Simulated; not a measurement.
# BGeNH+ (singlet): one geometry, many settings

What do other methods and options give for BGeNH+ (singlet) at this geometry, and how long do they take?

Computed with an electronic-structure code, Gaussian basis. Level: the settings change from run to run.

21 further runs of the same task are left out: 9 that didn't finish, 12 set aside as unsound or not needed.

### Step 1. What is computed

The geometry is a PBE0/def2-TZVP stationary point (not a proven minimum) of the parent state, kept for this charge and spin. No spin-orbit coupling is included. The filled d shell of Ge may be among the frozen orbitals whatever the setting's name suggests; the logs give the count.

4 atoms, charge 1, spin multiplicity 1.

Atoms are counted from 1 here; the program's logs count them from 0.

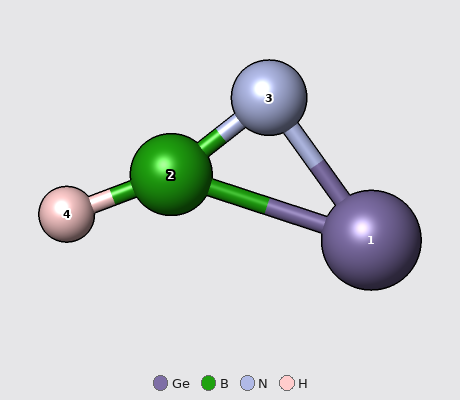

The structure; germanium purple, boron green, nitrogen light blue, hydrogen pink; atoms are numbered from 1 in the order of the file.

Geometry (Å):

```xyz
4

Ge    0.0000    0.0595    0.5059
B     0.0000    0.4513   -1.6758
N     0.0000   -0.7539   -1.1543
H     0.0000    1.3446   -2.4452
```

### Step 2. BCCD on RHF/def2-SVP

Contents of in.yaml:

```yaml
crystal:
  periodic: [false, false, false]
  atoms:
    - {symbol: Ge, position_ang: [0.000000, 0.059541, 0.505922]}
    - {symbol: B, position_ang: [0.000000, 0.451319, -1.675815]}
    - {symbol: N, position_ang: [0.000000, -0.753893, -1.154331]}
    - {symbol: H, position_ang: [0.000000, 1.344614, -2.445184]}
basis:
  gaussian: {orbitals: def2-SVP, fitting: {mean_field: def2-universal-jkfit}}
total_charge: 1
magnetization: {spin_polarized: false}
correlation: {method: bccd, electrons: valence}
```

Run with:

```
$ dft run in.yaml --threads 1 --pin off --events-out ev --progress --plain --max-ram 2393MiB
```

The log of the run:

```text
Functional definition: HF
  name "HF"
  cite "Fock, Z. Phys. 61, 126 (1930) doi:10.1007/BF01340294"
  parent pbe
  exchange = exact_x
  correlation = 0
436 factors; integrals over basis functions are off by at most 2.1e-1 eV
mean field evaluation 1: about -58615.3637 eV, gradient 6.6e1 eV
mean field evaluation 2: about -58611.6161 eV, gradient 7.5e1 eV
mean field evaluation 4: about -58626.0119 eV, gradient 1.9e0 eV
mean field evaluation 8: about -58626.0345 eV, gradient 8.7e-4 eV
mean field evaluation 16: about -58626.0341 eV, gradient 1.4e-1 eV
mean field evaluation 32: about -58618.6175 eV, gradient 9.0e0 eV
mean field -58626.03445651 eV, -2154.4670281233 hartree, gradient 2.1e-6 eV, S^2 0.000000; 2 other end points of the search recorded, 0 dependent functions left out
11 core orbitals not correlated: weight in the atoms' cores, before any rotation towards them, 1.000 or more for the frozen orbitals, at most 0.000 for the correlated occupied ones
reference -58626.03445651 eV, -2154.4670281233 hartree; 11, 11 occupied and 43, 43 virtual orbitals, 436 factors
second order -11.92775643 eV of doubles, -0.00000000 eV of singles
cycle   1  -11.43207443 eV  change    5.0e-1 eV  update   1.2e-1
cycle   2  -11.90041866 eV  change   -4.7e-1 eV  update   4.8e-2
cycle   3  -12.02772036 eV  change   -1.3e-1 eV  update   2.6e-2
cycle   4  -12.01734695 eV  change    1.0e-2 eV  update   9.3e-3
cycle   5  -12.01238182 eV  change    5.0e-3 eV  update   3.5e-3
cycle   6  -12.01341947 eV  change   -1.0e-3 eV  update   1.4e-3
cycle   7  -12.01316935 eV  change    2.5e-4 eV  update   5.9e-4
cycle   8  -12.01278947 eV  change    3.8e-4 eV  update   2.4e-4
cycle   9  -12.01274309 eV  change    4.6e-5 eV  update   9.9e-5
cycle  10  -12.01276460 eV  change   -2.2e-5 eV  update   3.4e-5
cycle  11  -12.01275216 eV  change    1.2e-5 eV  update   1.7e-5
Total energy: -58638.04720867 eV, -2154.9084886227 hartree
```

Run time: 1.4 s. Hardware: 1 thread of Arm Neoverse V2, shared host.

From the report: correlation -12.0128 eV; largest double amplitude 0.07.

### Step 3. CCSD(T) on RHF/def2-SVP

Changes to in.yaml since step 2:

```diff
@@ -11,2 +11,4 @@
 magnetization: {spin_polarized: false}
-correlation: {method: bccd, electrons: valence}
+correlation: {method: ccsd_t, electrons: valence}
+accuracy: high
+output: {forces: true}
```

The command is unchanged.

The log of the run:

```text
Functional definition: HF
  name "HF"
  cite "Fock, Z. Phys. 61, 126 (1930) doi:10.1007/BF01340294"
  parent pbe
  exchange = exact_x
  correlation = 0
436 factors; integrals over basis functions are off by at most 2.1e-1 eV
mean field evaluation 1: about -58615.3637 eV, gradient 6.6e1 eV
mean field evaluation 2: about -58611.6161 eV, gradient 7.5e1 eV
mean field evaluation 4: about -58626.0118 eV, gradient 1.9e0 eV
mean field evaluation 8: about -58626.0345 eV, gradient 8.7e-4 eV
mean field evaluation 16: about -58626.0341 eV, gradient 1.4e-1 eV
mean field evaluation 32: about -58618.6175 eV, gradient 9.0e0 eV
mean field -58626.03445649 eV, -2154.4670281226 hartree, gradient 2.3e-8 eV, S^2 0.000000; 2 other end points of the search recorded, 0 dependent functions left out
11 core orbitals not correlated: weight in the atoms' cores, before any rotation towards them, 1.000 or more for the frozen orbitals, at most 0.000 for the correlated occupied ones
reference -58626.03445649 eV, -2154.4670281226 hartree; 11, 11 occupied and 43, 43 virtual orbitals, 436 factors
second order -11.92775643 eV of doubles, -0.00000000 eV of singles
cycle   1  -11.45525837 eV  change    4.7e-1 eV  update   1.2e-1
cycle   2  -11.95213531 eV  change   -5.0e-1 eV  update   4.2e-2
cycle   3  -12.08116351 eV  change   -1.3e-1 eV  update   2.3e-2
cycle   4  -12.06687391 eV  change    1.4e-2 eV  update   6.3e-3
cycle   5  -12.06981851 eV  change   -2.9e-3 eV  update   3.1e-3
cycle   6  -12.07070825 eV  change   -8.9e-4 eV  update   1.0e-3
cycle   7  -12.07021922 eV  change    4.9e-4 eV  update   4.3e-4
cycle   8  -12.07033191 eV  change   -1.1e-4 eV  update   1.7e-4
cycle   9  -12.07030924 eV  change    2.3e-5 eV  update   5.9e-5
cycle  10  -12.07026844 eV  change    4.1e-5 eV  update   2.6e-5
cycle  11  -12.07028746 eV  change   -1.9e-5 eV  update   1.3e-5
cycle  12  -12.07028192 eV  change    5.5e-6 eV  update   5.0e-6
cycle  13  -12.07029113 eV  change   -9.2e-6 eV  update   2.8e-6
cycle  14  -12.07029180 eV  change   -6.7e-7 eV  update   8.1e-7
cycle  15  -12.07029088 eV  change    9.2e-7 eV  update   3.3e-7
cycle  16  -12.07029083 eV  change    4.8e-8 eV  update   1.5e-7
cycle  17  -12.07029086 eV  change   -3.4e-8 eV  update   5.5e-8
cycle  18  -12.07029088 eV  change   -1.3e-8 eV  update   3.6e-8
cycle  19  -12.07029106 eV  change   -1.8e-7 eV  update   1.3e-7
cycle  20  -12.07029106 eV  change   -1.9e-9 eV  update   4.7e-8
cycle  21  -12.07029109 eV  change   -2.8e-8 eV  update   1.6e-8
cycle  22  -12.07029109 eV  change   -1.3e-9 eV  update   4.7e-9
cycle  23  -12.07029109 eV  change   -1.9e-9 eV  update   1.5e-9
perturbative correction -0.54574333 eV, -0.0200556975 hartree
the calculation of the forces begins
Total energy: -58638.65049091 eV, -2154.9306588362 hartree
Atom 0 at     0.000000     0.059541     0.505922 Å, force    -0.000000    -1.404373     0.705930 eV/Å
Atom 1 at     0.000000     0.451319    -1.675815 Å, force     0.000000    -0.980484    -2.913486 eV/Å
Atom 2 at     0.000000    -0.753893    -1.154331 Å, force     0.000000     1.866599     1.994148 eV/Å
Atom 3 at     0.000000     1.344614    -2.445184 Å, force    -0.000000     0.518258     0.213408 eV/Å
Dipole moment:    -0.000000     0.392351    -0.085829 e Å
```

It took 11 s on 1 thread of Arm Neoverse V2, shared host.

From the report: correlation -12.6160 eV; T1 0.018; largest double amplitude 0.07.

### Step 4. CCSD(T)/cc-pVDZ

Contents of in.yaml:

```yaml
crystal:
  periodic: [false, false, false]
  atoms:
    - {symbol: Ge, position_ang: [0.000000, 0.059541, 0.505922]}
    - {symbol: B, position_ang: [0.000000, 0.451319, -1.675815]}
    - {symbol: N, position_ang: [0.000000, -0.753893, -1.154331]}
    - {symbol: H, position_ang: [0.000000, 1.344614, -2.445184]}
basis:
  gaussian: {orbitals: cc-pVDZ, fitting: {mean_field: def2-universal-jkfit}}
total_charge: 1
magnetization: {spin_polarized: true, initial_magnetization: 0}
hamiltonian: {xc: {name: B3LYP}}
correlation: {method: ccsd_t, electrons: outside_noble_gas}
accuracy: high
scf: {lower_state_search: off}
```

Launched as before.

The log of the run:

```text
Functional definition: B3LYP
  name "B3LYP"
  cite "Stephens, Devlin, Chabalowski & Frisch, J. Phys. Chem. 98, 11623 (1994) doi:10.1021/j100096a001"
  cite "Becke, Phys. Rev. A 38, 3098 (1988) doi:10.1103/PhysRevA.38.3098"
  cite "Lee, Yang & Parr, Phys. Rev. B 37, 785 (1988) doi:10.1103/PhysRevB.37.785"
  cite "Vosko, Wilk & Nusair, Can. J. Phys. 58, 1200 (1980) doi:10.1139/p80-159"
  parameter a0 = 0.2
  parameter ax = 0.72
  parameter ac = 0.81
  exchange = (1 - a0 - ax)*slater_x + ax*b88_x + a0*exact_x
  correlation = (1 - ac)*vwn_rpa_c + ac*lyp_c
these checks for a lower state are left out or cut short: stability, starts, cluster_reference, orbital_swaps, neighbouring_geometries, increment
436 factors; integrals over basis functions are off by at most 2.2e-1 eV
mean field evaluation 1: about -58669.8889 eV, gradient 7.0e1 eV
mean field evaluation 2: about -58669.8894 eV, gradient 7.0e1 eV
mean field evaluation 4: about -58688.7226 eV, gradient 2.3e1 eV
mean field evaluation 8: about -58692.7945 eV, gradient 1.6e-1 eV
mean field evaluation 16: about -58692.7949 eV, gradient 1.2e-5 eV
mean field -58692.79489529 eV, -2156.9204289968 hartree, gradient 4.8e-8 eV, S^2 0.000000; 0 other end points of the search recorded, 0 dependent functions left out
16 core orbitals not correlated: weight in the atoms' cores, before any rotation towards them, 0.997 or more for the frozen orbitals, at most 0.002 for the correlated occupied ones
reference -58633.70007366 eV, -2154.7487343575 hartree; 6, 6 occupied and 38, 38 virtual orbitals, 436 factors
second order -8.88749687 eV of doubles, -0.33426358 eV of singles
cycle   1  -8.53357557 eV  change    6.8e-1 eV  update   1.3e-1
cycle   2  -8.98705609 eV  change   -4.5e-1 eV  update   5.7e-2
cycle   3  -9.10761709 eV  change   -1.2e-1 eV  update   1.7e-2
cycle   4  -9.11562208 eV  change   -8.0e-3 eV  update   6.0e-3
cycle   5  -9.11712713 eV  change   -1.5e-3 eV  update   2.2e-3
cycle   6  -9.11679156 eV  change    3.4e-4 eV  update   8.2e-4
cycle   7  -9.11645043 eV  change    3.4e-4 eV  update   3.4e-4
cycle   8  -9.11664665 eV  change   -2.0e-4 eV  update   1.3e-4
cycle   9  -9.11661605 eV  change    3.1e-5 eV  update   4.4e-5
cycle  10  -9.11658616 eV  change    3.0e-5 eV  update   1.4e-5
cycle  11  -9.11658796 eV  change   -1.8e-6 eV  update   5.3e-6
cycle  12  -9.11658539 eV  change    2.6e-6 eV  update   2.2e-6
cycle  13  -9.11658735 eV  change   -2.0e-6 eV  update   1.1e-6
cycle  14  -9.11658781 eV  change   -4.6e-7 eV  update   3.7e-7
cycle  15  -9.11658733 eV  change    4.8e-7 eV  update   1.8e-7
cycle  16  -9.11658728 eV  change    4.8e-8 eV  update   8.6e-8
cycle  17  -9.11658730 eV  change   -1.4e-8 eV  update   4.8e-8
cycle  18  -9.11658766 eV  change   -3.6e-7 eV  update   1.3e-7
cycle  19  -9.11658760 eV  change    6.2e-8 eV  update   5.5e-8
cycle  20  -9.11658768 eV  change   -8.2e-8 eV  update   2.2e-8
cycle  21  -9.11658769 eV  change   -4.9e-9 eV  update   8.0e-9
cycle  22  -9.11658768 eV  change    3.9e-9 eV  update   2.1e-9
cycle  23  -9.11658769 eV  change   -1.4e-9 eV  update   1.0e-9
perturbative correction -0.49041040 eV, -0.0180222496 hartree
Total energy: -58643.30707174 eV, -2155.1017850251 hartree
Checks for a lower state left out: stability, starts, cluster_reference, orbital_swaps, neighbouring_geometries, increment
```

Run time: 3.9 s. Hardware: 1 thread of Arm Neoverse V2, shared host.

From the report: ⟨S²⟩ of the determinant 0.000 (pure singlet: 0.00); correlation -9.6070 eV; T1 0.015; largest double amplitude 0.07. The orbitals are Kohn-Sham ones, so correlation energy and T1 don't compare with those on Hartree-Fock orbitals.

### Step 5. MP2 on RHF/def2-SVPD

Contents of in.yaml:

```yaml
crystal:
  periodic: [false, false, false]
  atoms:
    - {symbol: Ge, position_ang: [0.000000, 0.059541, 0.505922]}
    - {symbol: B, position_ang: [0.000000, 0.451319, -1.675815]}
    - {symbol: N, position_ang: [0.000000, -0.753893, -1.154331]}
    - {symbol: H, position_ang: [0.000000, 1.344614, -2.445184]}
basis:
  gaussian: {orbitals: def2-SVPD, point_charges: [{charge: 0.50, position_ang: [3.324, 0.539, -0.582]}]}
total_charge: 1
magnetization: {spin_polarized: false}
correlation: {method: mp2, electrons: outside_noble_gas}
```

The command is unchanged.

The log of the run:

```text
Functional definition: HF
  name "HF"
  cite "Fock, Z. Phys. 61, 126 (1930) doi:10.1007/BF01340294"
  parent pbe
  exchange = exact_x
  correlation = 0
841 factors; integrals over basis functions are off by at most 1.0e-3 eV
mean field evaluation 1: about -58613.2955 eV, gradient 6.6e1 eV
mean field evaluation 2: about -58613.5252 eV, gradient 6.6e1 eV
mean field evaluation 4: about -58623.9981 eV, gradient 6.1e0 eV
mean field evaluation 8: about -58624.1735 eV, gradient 8.0e-1 eV
mean field evaluation 16: about -58624.1801 eV, gradient 2.6e-6 eV
mean field -58624.18008920 eV, -2154.3988813815 hartree, gradient 2.6e-6 eV, S^2 0.000000; 1 other end points of the search recorded, 0 dependent functions left out
16 core orbitals not correlated: weight in the atoms' cores, before any rotation towards them, 0.998 or more for the frozen orbitals, at most 0.002 for the correlated occupied ones
reference -58624.18008920 eV, -2154.3988813815 hartree; 6, 6 occupied and 64, 64 virtual orbitals, 841 factors
second order -8.61562919 eV of doubles, -0.00000000 eV of singles
Total energy: -58632.79571839 eV, -2154.7154999145 hartree
```

Wall time 1.2 s (1 thread of Arm Neoverse V2, shared host).

(Part 1 of 2 ends here.)
